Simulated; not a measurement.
# AlAs: single-point calculation

AlAs (F-43m, 2 atoms in the cell), computed with DFT, LDA, PAW with the program's default frozen-core files, fully relativistic files with spin-orbit coupling; levels and slopes on a fine mesh.

The structure derives from an entry of the Crystallography Open Database. It belongs to a series of runs on one base structure; here: spin-orbit coupling on, PAW files. Figures and captions count atoms from 1; the log counts them from 0 in places.

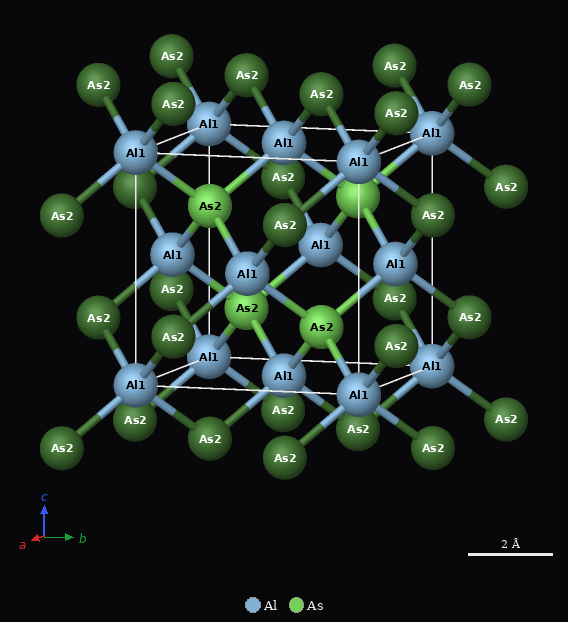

Fig. 1: The structure (ball-and-stick view of the cell 4 times as large as that of the calculation, set on its symmetry axes, seen slightly off an axis; neighbours outside the cell are drawn fainter; atoms are numbered from 1 in the order of the input).

## The input
```yaml
crystal:
  lattice:
    - [0.0, 2.81457196639, 2.81457196639]
    - [2.81457196639, 0.0, 2.81457196639]
    - [2.81457196639, 2.81457196639, 0.0]
  atoms:
    - { symbol: Al, position: [0.0, 0.0, 0.0] }
    - { symbol: As, position: [0.75, 0.75, 0.75] }
kpoints:
  mp_grid: { grid: [8, 8, 8] }
scf:
  occupations: { method: fixed }
hamiltonian:
  xc: lda
  pseudopotentials: { kind: paw_fr }
magnetization:
  noncollinear: true
  spin_orbit: true
output:
  forces: true
  stress: true
  eigenvalues: true
  eigenstates:
    nscf_kmesh: { grid: [10, 10, 10] }
    de_dk: true
    e_range: [-9, 11.3245607932]
checkpoint:
  write: ck
  write_wavefunctions: false
```

Run as:
```bash
dft run input.yaml --threads 1 --pin off --max-ram 3072MiB --backend cpu --events-out ev --progress --plain --runs-dir out
```

## Log
```
Engine: dft, aarch64-unknown-linux-gnu
Pseudopotentials: kind: paw_fr
Pseudopotential: Al, paw_fr, valence charge 3, recommended cutoff 420 eV (normal), Al.paw#standard-fr
Pseudopotential: As, paw_fr, valence charge 15, recommended cutoff 420 eV (normal), As.paw#standard-fr
Functional definition: SPW92
  exchange = slater_x
  correlation = pw_c
non-collinear run that drives no moment, with spin-orbit: no starting moment large enough to seed its density (crystal.atoms[].spin), no starting occupations that ask for one, no magnetisation constraint and no magnetic field, so the semilocal B_xc is pinned to zero
Crystal: 2 atoms, lattice volume = 44.593 Å³
Basis set: ecut = 420 eV, 893 PW (Γ)
Bands: 26, of which v1, the nominal top of the filled ones, is band 18 counted from 1 (17 counted from 0)
Symmetry: 24 space group operations + 24 with time reversal
Magnetic group: BNS 216.75 (UNI 1577), of the structure as read, at distance tolerance 3.5e-5 Å
k-points: 29 of 512 (time reversal used)
Projection manifold: j_resolved (fully-relativistic pseudo-atomic orbitals)
Non-local potential: Al, projectors of the file, l = 0: 2, l = 1: 4, l = 2: 2
Non-local potential: As, projectors of the file, l = 0: 2, l = 1: 4, l = 2: 6, l = 3: 2
PAW form: soft (Blöchl's): semilocal exchange-correlation on the pseudo side does not see the compensation charge
PAW frozen core: Al, regenerated for the run's functional, and the local potential with it (the file was generated under x = pbe(κ = 0.804, μ = 0.2195149727645171), c = pbe(β = 0.06672455060314922))
PAW frozen core: As, regenerated for the run's functional, and the local potential with it (the file was generated under x = pbe(κ = 0.804, μ = 0.2195149727645171), c = pbe(β = 0.06672455060314922))
PAW one-centre angular grid: Al, 110 points (default); XC on 64 Gauss nodes
PAW one-centre angular grid: As, 590 points (default); XC on 64 Gauss nodes
Initial density: superposition of atomic densities (chi_scale 0.1, normalization cell, long waves kept (reshape's long-wave potential 0.00 eV rms))
Initial wavefunctions: pseudopotential atomic-orbital guess
Functional: x = slater, c = lda
SCF iter   1: F=—  HF=-5287.863444 eV  |F-HF|=—  |Δ(HF+E_count)|=         —  Δρ=3.77e-2  dr2=7.61e-1  dr2_m=0.00e0 (ungated)  ethr=3.10e-3  |M|=0.00e0 ∫|m|=0.00e0 μB  |m|>n=0.0e0 m-floor=0.0e0 τ_xc=0.0e0  β_m=0.30  ⟨swp⟩=4.8  Hψ=3760  notcnv=0  defer=100
preconditioner: auto → none  [insulator: Δε(μ)=1.777 eV  Ē_g=10.229 eV  n_scr=14 (ndim 8)  ℏωp=15.7 eV  f_vac=0.000  ε∞_Penn≈3.4]
SCF iter   2: F=—  HF=-5287.683698 eV  |F-HF|=—  |Δ(HF+E_count)|=   1.80e-1  Δρ=2.37e-2  dr2=2.42e-1  dr2_m=0.00e0 (ungated)  ethr=3.10e-3  |M|=0.00e0 ∫|m|=0.00e0 μB  |m|>n=0.0e0 m-floor=0.0e0 τ_xc=0.0e0  β_m=0.48  ⟨swp⟩=2.0  Hψ=1118  notcnv=0  defer=101
SCF iter   3: F=—  HF=-5287.610388 eV  |F-HF|=—  |Δ(HF+E_count)|=   7.33e-2  Δρ=5.15e-3  dr2=7.84e-3  dr2_m=0.00e0 (ungated)  ethr=1.35e-3  |M|=0.00e0 ∫|m|=0.00e0 μB  |m|>n=0.0e0 m-floor=0.0e0 τ_xc=0.0e0  β_m=0.52  ⟨swp⟩=2.2  Hψ=952  notcnv=0  defer=106
SCF iter   4: F=—  HF=-5287.608412 eV  |F-HF|=—  |Δ(HF+E_count)|=   1.98e-3  Δρ=1.19e-3  dr2=3.58e-4  dr2_m=0.00e0 (ungated)  ethr=4.36e-5  |M|=0.00e0 ∫|m|=0.00e0 μB  |m|>n=0.0e0 m-floor=0.0e0 τ_xc=0.0e0  β_m=0.59  ⟨swp⟩=2.9  Hψ=1254  notcnv=0  defer=116
SCF iter   5: F=—  HF=-5287.608334 eV  |F-HF|=—  |Δ(HF+E_count)|=   7.77e-5  Δρ=1.79e-4  dr2=6.93e-6  dr2_m=0.00e0 (ungated)  ethr=1.99e-6  |M|=0.00e0 ∫|m|=0.00e0 μB  |m|>n=0.0e0 m-floor=0.0e0 τ_xc=0.0e0  β_m=0.65  ⟨swp⟩=3.0  Hψ=1048  notcnv=0  defer=116
SCF iter   6: F=—  HF=-5287.608334 eV  |F-HF|=—  |Δ(HF+E_count)|=   3.03e-7  Δρ=2.31e-5  dr2=9.29e-8  dr2_m=0.00e0 (ungated)  ethr=3.85e-8  |M|=0.00e0 ∫|m|=0.00e0 μB  |m|>n=0.0e0 m-floor=0.0e0 τ_xc=0.0e0  β_m=0.81  ⟨swp⟩=2.0  Hψ=1172  notcnv=0  defer=88
SCF iter   7: F=—  HF=-5287.608334 eV  |F-HF|=—  |Δ(HF+E_count)|=   7.51e-8  Δρ=1.23e-6  dr2=4.05e-10  dr2_m=0.00e0 (ungated)  ethr=5.16e-10  |M|=0.00e0 ∫|m|=0.00e0 μB  |m|>n=0.0e0 m-floor=0.0e0 τ_xc=0.0e0  β_m=0.82  ⟨swp⟩=2.6  Hψ=1295  notcnv=0  defer=89
SCF iter   8: F=-5287.608334 eV  HF=-5287.608334 eV  |F-HF|=9.09e-13  |Δ(HF+E_count)|=  2.73e-10  Δρ=8.09e-8  dr2=1.15e-12  dr2_m=0.00e0 (ungated)  ethr=1.00e-12  |M|=0.00e0 ∫|m|=0.00e0 μB  |m|>n=0.0e0 m-floor=0.0e0 τ_xc=0.0e0  ⟨swp⟩=10.2  Hψ=4960  notcnv=0
SCF 1 converged in 8 iterations: F = -5287.608334 eV  dr2 = 1.15e-12
  greatest PAW one-centre occupation: 0.999 electrons in one spin orbital (limit 2), on the As atom at site 1 (counted from 0), in its partial waves of l = 2
NSCF: frozen V_eff on 47 k-points
SCF converged after 8 iterations
Magnetization: |M| = 0.0000 μB,  M = (+0.0000, +0.0000, +0.0000) μB
Absolute magnetization: 0.0000 μB (∫|m|)
  site 0: m = (+0.0000, +0.0000, +0.0000) μB, |m| = 0.0000 μB  (R = 1.01 Å)
  site 1: m = (+0.0000, +0.0000, +0.0000) μB, |m| = 0.0000 μB  (R = 1.01 Å)
Free energy (F): -5287.608334 eV
Harris-Foulkes:  -5287.608334 eV  (|F-HF|=9.09e-13)
Internal energy: -5287.608334 eV  (E = F + TS)
E sigma→0 (E₀):  -5287.608334 eV
Fermi energy:    6.407857 eV
--- Per-component energies (eV) ---
  E_band       = -269.401551
  E_kinetic    = 127.842029
  E_local      = -2109.591252  (includes V_loc(G=0)·N_el)
  E_nonlocal   = -653.760230
  E_hartree    = 1126.813417
  E_xc         = -118.634756
  E_vxc        = -109.354515  (∫ρ·V_xc dr)
  E_paw        = -2197.888870  (= ΣΔE_a)
  E_vpaw       = 221.835581  (= ΣTr[D̂ρ^β])
  E_aug_tail   = 0.000003  (compensation charges beyond the density's cutoff)
  E_ewald      = -1464.525914
  E_core_change = 2.137238  (= ΣΔE_core)
  E_smearing   = -0.000000  (= −TS)
  E_closure    = 0.000000  (closes the sum)
  Σ components = -5287.608334   (vs F -5287.608334, Δ=0.00e0)
--- Forces (eV/Å), atoms counted from 1 ---
  atom   1  Al    -0.00000000     0.00000000     0.00000000
  atom   2  As     0.00000000     0.00000000     0.00000000
  max |Σ_I F_I| component: 1.72e-16 eV/Å
--- Stress (GPa, compression-positive) ---
       -0.005085       0.000000      -0.000000
        0.000000      -0.005085       0.000000
        0.000000       0.000000      -0.005085
  P = ⅓ Tr σ = -0.0051 GPa (-0.051 kbar)
--- Band table (eV; the first three rows and the last of 29) ---
  k-point 0: bands = ["-28.6408", "-28.6408", "-28.6408", "-28.6408", "-27.9161", "-27.9161", "-27.9090", "-27.9090", "-27.9090", "-27.9090", "-5.6960", "-5.6960", "6.0951", "6.0951", "6.4079", "6.4079", "6.4079", "6.4079", "8.2888", "8.2888", "10.5793", "10.5793", "10.6134", "10.6134", "10.6134", "10.6134"]
  k-point 1: bands = ["-28.6408", "-28.6408", "-28.6407", "-28.6407", "-27.9160", "-27.9160", "-27.9090", "-27.9090", "-27.9088", "-27.9088", "-5.5408", "-5.5408", "4.8351", "4.8351", "6.0492", "6.0492", "6.2412", "6.2414", "9.0580", "9.0580", "10.8688", "10.8688", "10.8997", "10.9028", "10.9931", "10.9931"]
  k-point 2: bands = ["-28.6407", "-28.6407", "-28.6404", "-28.6404", "-27.9157", "-27.9157", "-27.9090", "-27.9090", "-27.9085", "-27.9085", "-5.1099", "-5.1099", "2.8594", "2.8594", "5.7271", "5.7271", "5.9153", "5.9155", "8.8726", "8.8726", "11.2057", "11.2057", "11.2359", "11.2405", "12.7305", "12.7305"]
  k-point 28: bands = ["-28.6404", "-28.6401", "-28.6400", "-28.6399", "-27.9152", "-27.9148", "-27.9085", "-27.9084", "-27.9084", "-27.9083", "-3.6639", "-3.6619", "1.1326", "1.2080", "2.9790", "3.1104", "3.4244", "3.4290", "10.5621", "10.5639", "11.9080", "11.9846", "11.9980", "12.0235", "12.3120", "12.3136"]
--- Fermi surface from the table of eigenstates not read: on its mesh, or on one of the eight of every second point, the electrons fill whole bands (an insulator's do; a metal wants a denser output.eigenstates.nscf_kmesh) ---
```

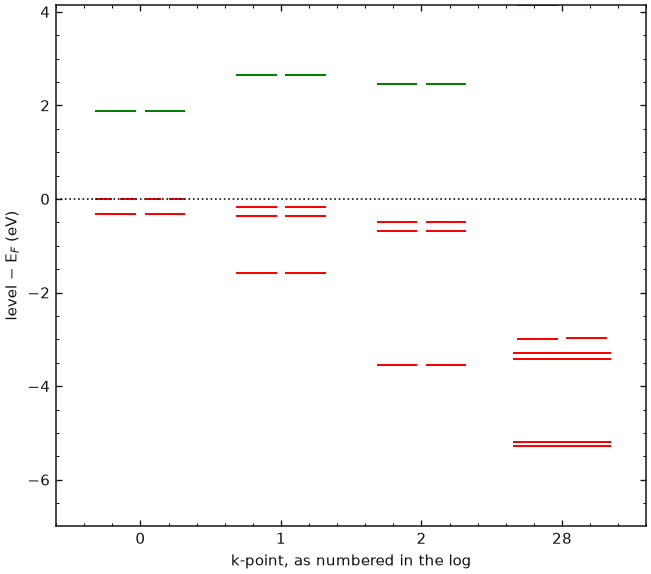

Fig. 2: Kohn–Sham levels near the Fermi level (dotted) at the few k-points that the log prints; levels within 0.02 eV of each other stand side by side. Among these points the highest filled and lowest empty levels are 1.88 eV apart; the gap on the full mesh, 1.22 eV, has an edge at a point that isn't printed.

## Key numbers

```tsv
quantity	value
outcome	converged
space group (tolerance 0.01 Å)	F-43m (216)
electrons treated	18
free energy	−5287.6083 eV
Fermi energy	6.408 eV
gap on the k-point mesh	1.22 eV
net moment of the cell	0.00 μB
integrated absolute moment	0.00 μB
pressure	−0.01 GPa
largest force (length of the vector)	under 0.001 eV/Å
hardware	1 thread of Arm Neoverse V1, 24 GiB of memory available, shared host
wall time	18 s
peak memory	0.4 GiB
```
